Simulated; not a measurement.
# Charge state 0 of V_O-H in LuAsO4 (I4_1/amd), part 2 of 3

Wanted: the geometry of V_O-H at charge 0 in LuAsO4 (I4_1/amd), and the states that it brings. We take a cell of 24 host atoms with 1 O taken out and 1 H put in.

Plane-wave PAW DFT, LDA; relaxation and single points of a defect supercell.

So far: The structure; Relaxation, LDA.

## Step 2: Relaxation, LDA (continued)

Level of this step: plane-wave PAW DFT, LDA; relaxation of all atoms of a defect supercell; PAW set soft_1.

Relaxation path:

```csv
step,energy less that of the first step (eV),largest force component (eV/Å)
1,0.0000,4.9627
2,-1.6079,2.4389
3,-2.0583,0.4997
4,-2.1236,0.1804
5,-2.1340,0.1130
6,-2.1378,0.0874
7,-2.1414,0.0946
8,-2.1456,0.2161
9,-2.1514,0.1318
10,-2.1583,0.1113
11,-2.1595,0.0476
12,-2.1605,0.0177
13,-2.1605,0.0177
```

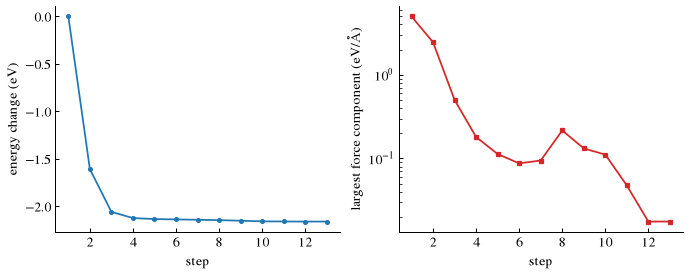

Energy and largest force along the relaxation.

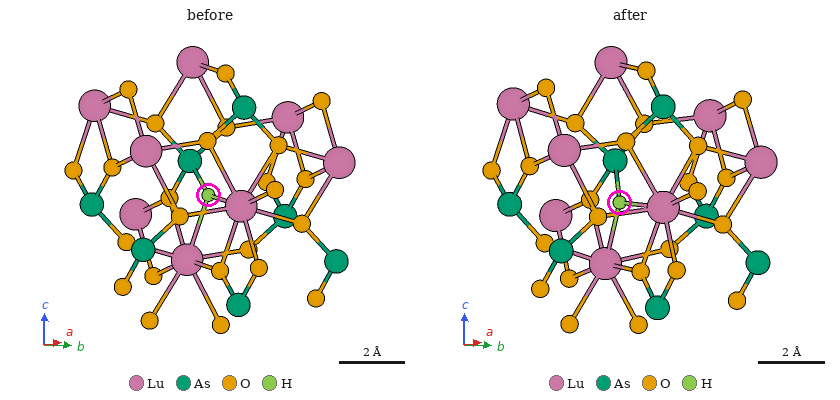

Before and after: the atoms that start within 5 Å of the centre. H24, which moves most, is ringed if it is among them.

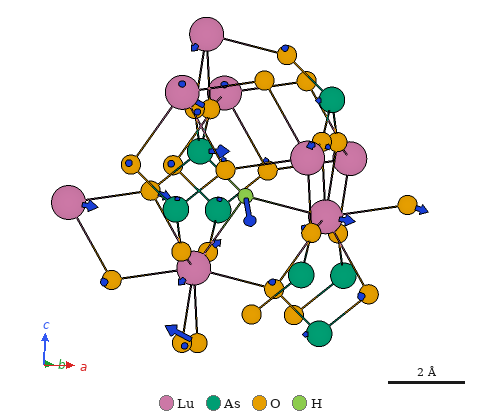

Displacements in the relaxation from the typed sites near the centre, exaggerated, the mean shift taken out; the longest in the cell stands for 0.43 Å.

The atoms that moved most (Å, from the sites as typed, ahead of the random displacement, the mean shift of all atoms taken out):

```csv
atom,dx,dy,dz,length
H24,0.112,-0.338,-0.233,0.425
O20,-0.248,0.067,0.109,0.279
As5,0.159,0.130,0.009,0.205
Lu2,0.148,-0.009,-0.015,0.149
O12,0.119,0.006,-0.034,0.124
O14,0.063,-0.007,0.066,0.091
Lu3,-0.053,0.007,-0.064,0.083
O15,-0.074,0.014,-0.029,0.081
```

Final coordinates:

```xyz
24
Lattice="6.8696 0.0000 0.0000 0.0000 6.8696 0.0000 0.0000 0.0000 6.1690" Properties=species:S:1:pos:R:3 pbc="T T T"
Lu   -0.0169    0.0559    0.0193
Lu    3.5761    3.4310    3.0600
Lu   -0.0596    3.4477    1.4693
Lu    3.4259    0.0056    4.6328
As    0.1525    3.5700    4.6262
As    3.4171    0.0031    1.5482
As   -0.0072    0.0233    3.1068
As    3.3732    3.4386   -0.0148
O     0.0083    1.2768    1.9787
O     3.3832    4.6909    5.0218
O     2.1639   -0.0068    0.4296
O     5.7180    3.4466    3.4731
O     4.6824    0.0328    0.4429
O     0.0559    5.6049    2.0302
O     3.3536    2.1906    5.0205
O     1.2467    0.0014    4.2318
O     4.6505    3.3744    1.0845
O    -0.0009    2.2279    5.7136
O     3.4374    5.6008    2.6536
O    -0.2546    4.7711    5.8367
O     3.3968    1.2638    2.6643
O     2.1441    3.4837    1.1408
O     5.5804    0.0566    4.1924
H     1.3762    3.1027    3.2731
```

The largest force component ends at 0.0177 eV/Å, within the tolerance of 0.02 eV/Å. The energy fell by 2.16 eV, counted from the randomly displaced start.

Neighbours of the ideal centre at the end:

```csv
atom,distance (Å)
H24,0.427
As5,1.576
Lu2,2.357
O12,2.416
Lu3,2.437
O22,2.534
O18,2.808
O15,2.860
O10,2.887
O14,2.894
```

Neighbours of the added atoms: H24: As5 1.88, Lu2 2.23, O22 2.30 Å.

## Step 3: Single point on the relaxed structure

Defect states can disperse in a cell of this size, so the energy is taken again at a 2×2×2 shifted mesh, on the relaxed structure. This run also reports how far each state near the gap is spread, and the spin density at the nuclei.

The sampling is now a 2×2×2 shifted mesh.

Input file q0_M1.point/input.yaml:

```yaml
crystal:
  checkpoint: "../q0_M1.relax.run"
  host: checkpoint
basis:
  ecutwfc: 420
  xc_grid: 2
hamiltonian:
  xc: lda
  pseudopotentials: { kind: paw, paw: { folder: soft_1 }, xc_functional: pbe }
kpoints:
  mp_grid: { grid: [2, 2, 2], shift: [0.5, 0.5, 0.5] }
magnetization:
  spin_polarized: true
  initial_magnetization: 1
  spin_locking: { lock_magnetization: hard }
scf:
  occupations: { method: fermi_dirac, width: 0.01 }
  max_iter: 60
output:
  forces: true
  eigenvalues: true
  charged_corrections:
    epsilon: [3.56, 3.56, 4.07]
    static_epsilon: [9.12, 9.12, 10.4]
    defect_position: [0.183945, 0.5, 0.56996]
  eigenstates: { localisation: true }
  populations: true
  efg: {}
  band_densities: [{ bands: [v1, v1] }, { bands: [c1, c1] }]
  write_density: true
  write_potential: true
  volumetric_format: npy
  elf: true
checkpoint:
  write: "../q0_M1.point.run"
  compress: false
  write_wavefunctions: false
  write_every: 100000
```

Started as:

```
$ dft run input.yaml --threads 4 --pin off --max-ram 15073MiB --backend cpu --events-out ev --progress --plain --runs-dir out
```

Numbers of over 12 decimals in the logs are rounded to 6 here.

The log of the run:

```text
[...]
crystal.checkpoint: the structure is that of <dir>, a `relax` run, at its step 13: its result, under lda at a charge of 0 e; 24 atoms read, 1 with a starting moment; this run starts in the magnetic order that was found there; [...]
Lu: projections on atomic orbitals take those of the free atom [Kr 4d10] 4f14 5s2 5p6 5d1 6s2, of charge +0.00 (hamiltonian.pseudopotentials.projection_atoms); the dataset's partial waves leave at most 4.6e-5 of an orbital's norm unspanned inside its sphere
Lu: output.efg is read without spin–orbit coupling, which moves field gradients at and beside such atoms by some per cent and up to a factor of two; PAW files take it under magnetization.noncollinear and magnetization.spin_orbit
[...]
Crystal: 24 atoms, lattice volume = 291.127 Å³
Basis set: ecut = 420 eV, 5713 PW (Γ), exchange–correlation on 96×96×90 points (8 copies of the dense FFT grid, shifted against one another)
Bands: 152, of which v1, the nominal top of the filled ones, is band 126 counted from 1 (125 counted from 0)
Symmetry: 1 space group operations
[...]
k-points: 4 of 8 (time reversal used)
[...]
Starting moments: Σ|m| = 1 μB on 1 of 24 sites
[...]
SCF iter   1: F=—  HF=-85453.108632 eV  |F-HF|=—  |Δ(HF+E_count)|=         —  Δρ=5.88e-2 (↑5.72e-2 ↓5.88e-2)  dr2=7.39e1  dr2_m=1.98e-1  M=1.000 μB ∫|m|=1.020 μB  β_m=0.30  ethr=3.10e-3  ⟨swp⟩=5.0  Hψ=4912  notcnv=0  defer=54
[...]
SCF iter  15: F=-85428.874034 eV  HF=-85428.874034 eV  |F-HF|=2.05e-8  |Δ(HF+E_count)|=   1.50e-8  Δρ=1.40e-6 (↑1.34e-6 ↓1.40e-6)  dr2=3.36e-8  dr2_m=2.54e-11  M=1.000 μB ∫|m|=1.037 μB  ethr=3.98e-11  ⟨swp⟩=23.0  Hψ=14769  notcnv=0
SCF 1 converged in 15 iterations: F = -85428.874034 eV  dr2 = 3.36e-8
[...]
SCF converged after 15 iterations
Stability checked in part: among states of this total moment the steps that led to this state did not find it unstable. No probe was made; neither looks for a lower state of another moment (fixed_total_moment; see scf.lower_state_search)
Magnetization: 1.0000 μB (126.0000 up, 125.0000 down)
Absolute magnetization: 1.0314 μB (∫|ρ↑−ρ↓|, with the PAW one-centre terms)
[...]
Per-site moments (μB) at R_I (Å): [(0.00413488, 0.905787), (0.018340, 0.899843), (0.011293, 0.905361), [... 21 left out ...]
Free energy (F): -85428.874034 eV
[...]
Internal energy: -85428.874034 eV  (E = F + TS)
E sigma→0 (E₀):  -85428.874034 eV
Fermi energy:    11.013917 (↑ 11.867351, ↓ 9.766660) eV
[...]
--- Forces (eV/Å), atoms counted from 1 ---
  atom   1  Lu     0.03842691    -0.02451576    -0.03774740
  atom   2  Lu     0.03746239    -0.03656263    -0.01667037
  atom   3  Lu     0.01154787    -0.00963751    -0.02185562
  [... 1 atom left out ...]
  atom   5  As     0.01536830     0.00113075     0.06050773
  [... 4 atoms left out ...]
  atom  10  O     -0.01461013     0.00307695    -0.02086064
  [... 1 atom left out ...]
  atom  12  O     -0.00573978    -0.00570696    -0.00291662
  [... 1 atom left out ...]
  atom  14  O     -0.02537927    -0.00014731     0.01789846
  atom  15  O     -0.01223291    -0.00370687     0.01463209
  [... 2 atoms left out ...]
  atom  18  O     -0.03811881     0.01353876     0.03071115
  [... 3 atoms left out ...]
  atom  22  O      0.00951568     0.00677949    -0.01880783
  [... 1 atom left out ...]
  atom  24  H     -0.00209791    -0.01176184     0.00859268
  max |Σ_I F_I| component: 5.99e-5 eV/Å
--- PAW observables at the nuclei: V_zz in 10²¹ V/m², potentials from the cell's mean, atoms counted from 1 ---
  [... 2 lines on atoms farther from the defect left out ...]
  atom   2  Lu V_zz =   +13.681483   η = 0.2065   by run symmetry: allowed
            electrostatic potential = -13871.605487 V   contact ρ = 7953711.349479 e/Å³   contact ρ_s (e/Å³): all electrons +1.908930, valence +1.930442
  atom   3  Lu V_zz =   +10.723635   η = 0.5048   by run symmetry: allowed
[...]
atom   5  As V_zz =   -10.872813   η = 0.2784   by run symmetry: allowed
[...]
atom  10  O  V_zz =   +11.913138   η = 0.0748   by run symmetry: allowed
[...]
atom  12  O  V_zz =   +10.126151   η = 0.1881   by run symmetry: allowed
[...]
atom  14  O  V_zz =   +12.040839   η = 0.1647   by run symmetry: allowed
[...]
atom  15  O  V_zz =   +11.932357   η = 0.0857   by run symmetry: allowed
[...]
atom  18  O  V_zz =   +10.486705   η = 0.1519   by run symmetry: allowed
[...]
atom  22  O  V_zz =   +12.813067   η = 0.1588   by run symmetry: allowed
[...]
atom  24  H  V_zz =    +0.397000   η = 0.7765   by run symmetry: allowed
[...]
--- Band table (eV; the first three rows and the last of 8) ---
[...]
[... further k-points left out ...]
--- Löwdin populations: 24 sites ---
  site symbol       q [e]    m [muB]
     0     Lu     24.0248     0.0115
     1     Lu     24.0399     0.0620
     2     Lu     24.0752     0.0437
  [... 1 atom left out ...]
     4     As     13.6482     0.2988
  [... 4 atoms left out ...]
     9      O      6.6499     0.0075
  [... 1 atom left out ...]
    11      O      6.6316     0.0333
  [... 1 atom left out ...]
    13      O      6.6615     0.0031
    14      O      6.6473     0.0037
  [... 2 atoms left out ...]
    17      O      6.6412     0.0510
  [... 3 atoms left out ...]
    21      O      6.6502     0.0102
  [... 1 atom left out ...]
    23      H      1.1126     0.2510
  spilling = 0.004404 (of n_electrons = 251.000000)
--- Band densities, each state counted as filled ---
  window                                       electrons  max residual (eV)  cut levels
  bands: [v1, v1]                    1.000000 + 1.000000             4.9e-4           0
  bands: [c1, c1]                    1.000000 + 1.000000             5.0e-4           0
```

Run time: 37 s. Hardware: 4 threads of Arm Neoverse V2, shared host; peak memory 1.2 GiB; 2.2 min of CPU time.

The column dr2 measures how far the density is from self-consistency, as an energy; F and HF (Harris–Foulkes) agree once it is small.

Under LDA at a 2×2×2 shifted mesh the largest force component on this structure is 0.06 eV/Å.

From eigenstates.tsv, first k-point; energies on the run's zero. The participation number counts the atoms that a state is spread over, of 24; bands count from 0.

```csv
spin,band,energy (eV),occupation,participation,largest share on,share
down,119,7.792,1.00,18.0,O12,0.08
down,120,7.865,1.00,15.1,O22,0.11
down,121,7.947,1.00,14.4,O12,0.13
down,122,7.996,1.00,10.4,O20,0.22
down,123,8.125,1.00,6.8,O18,0.34
down,124,8.214,1.00,7.9,O20,0.26
down,125,11.318,0.00,5.9,H24,0.28
down,126,13.199,0.00,13.8,As8,0.14
down,127,13.438,0.00,17.1,As7,0.13
down,128,14.021,0.00,17.1,As6,0.12
down,129,14.194,0.00,14.8,As5,0.15
up,120,7.837,1.00,14.4,O23,0.13
up,121,7.883,1.00,13.9,O20,0.13
up,122,7.929,1.00,14.3,O12,0.11
up,123,8.050,1.00,7.7,O18,0.30
up,124,8.154,1.00,9.0,O20,0.19
up,125,10.706,1.00,5.7,H24,0.27
up,126,13.151,0.00,13.1,As8,0.16
up,127,13.396,0.00,17.2,As7,0.12
up,128,13.973,0.00,19.0,As6,0.10
up,129,14.099,0.00,17.0,As7,0.11
up,130,14.552,0.00,11.9,As5,0.14
```

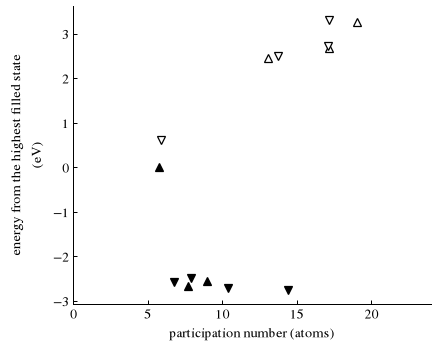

States next to the filling edge at the first k-point: energy against spread. Filled marks are occupied, open marks empty; triangles up and down are the spins.

Under LDA at the first k-point of a 2×2×2 shifted mesh, the highest filled state is spin up, spread over 6 of 24 atoms, and the lowest empty one, 0.61 eV above it, is spin down, spread over 6 of 24 atoms.

Löwdin populations of the atoms near the centre, and their excess over far atoms of the same element, which can also hold differences between inequivalent host sites (the log counts sites from 0):

```csv
atom,distance from the centre (Å),electrons,excess
H24,0.43,1.113,-
As5,1.58,13.648,0.548
Lu2,2.36,24.040,0.022
O12,2.42,6.632,-0.016
Lu3,2.44,24.075,0.058
O22,2.53,6.650,0.003
O18,2.81,6.641,-0.006
O15,2.86,6.647,0.000
```

The largest moments in the atoms' spheres: H24 0.21, O20 0.14, As5 0.08, O18 0.05, O12 0.03, Lu2 0.02 μB.

Contact couplings A = (2/3) μ0 ge μB gN μN ρs / (2S h), for each element's most abundant magnetic isotope:

```csv
atom,isotope,distance from the centre (Å),contact spin density (e/Å³),A (MHz)
As5,75As,1.58,26.8,3054.5
H24,1H,0.43,0.740,490.1
Lu2,175Lu,2.36,1.91,144.4
As8,75As,3.38,1.19,135.2
Lu3,175Lu,2.44,0.836,63.2
O20,17O,3.08,0.646,-58.0
O22,17O,2.53,0.443,-39.8
O12,17O,2.42,0.304,-27.3
O18,17O,2.81,0.274,-24.6
As7,75As,3.66,0.170,19.4
```

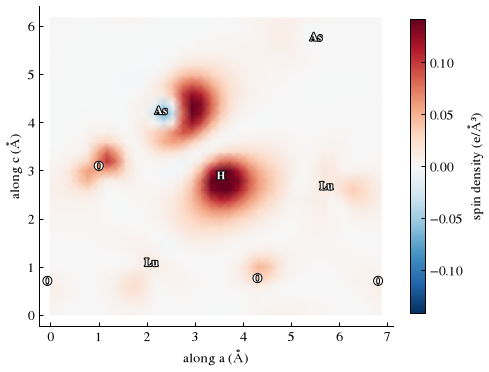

Spin density in the ac plane at fractional y = 0.500, through the centre, with atoms of Lu and As and O and H within 0.45 Å of it.

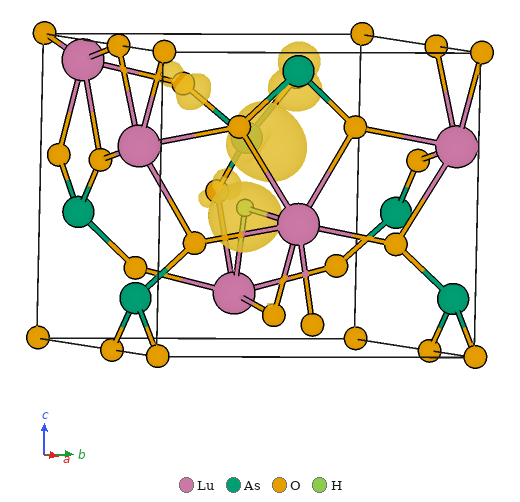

Surfaces of spin density = ±0.05 e/Å³, which hold about 50 % of the integral of its size. The two colours are the two signs. Bonds to atoms that aren't drawn are left out.

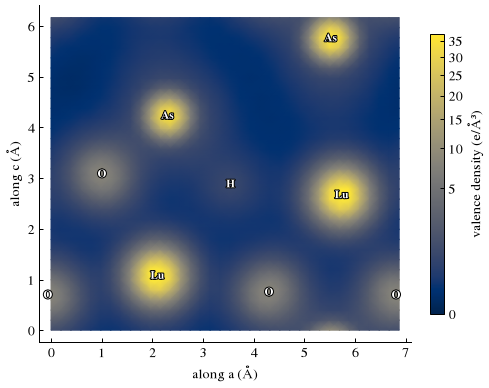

Valence density in the ac plane at fractional y = 0.500, through the centre, with atoms of Lu and As and O and H within 0.45 Å of it. It is the smooth field of the valence electrons, not physical close to the nuclei. The colour scale is stretched toward low values.

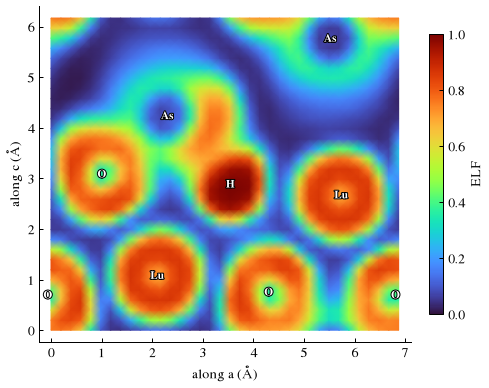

ELF in the ac plane at fractional y = 0.500, through the centre, with atoms of Lu and As and O and H within 0.45 Å of it. It is the smooth field of the valence electrons, not physical close to the nuclei.

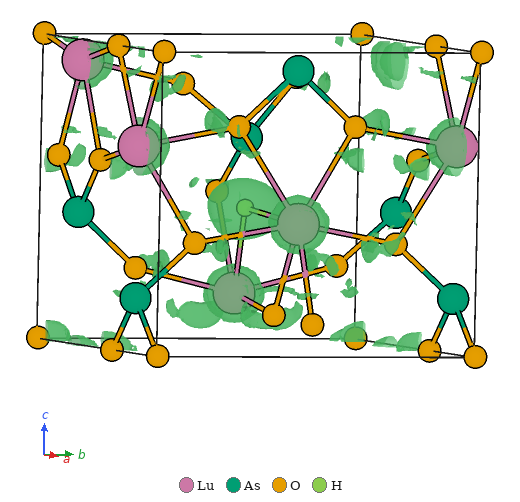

Surface of ELF = 0.85. Bonds to atoms that aren't drawn are left out.

(Continued in part 3 of 3.)

[Logs are printed without paths, hosts, clocks, repeated set-up lines and the standing remarks that a program may print on its own settings, such as how far it seeks lower states.]

[Hosts, paths, dates, database ids (printed as entryN), source tags and the programs' standing remarks are cut or masked in the printed files.]

[A defect's name tells the site on which it was built; relaxed atoms can leave that site.]

[For some hosts the program warned that the k-mesh of the response run may be too coarse for force constants and the static dielectric constant; such warnings are not shown here.]
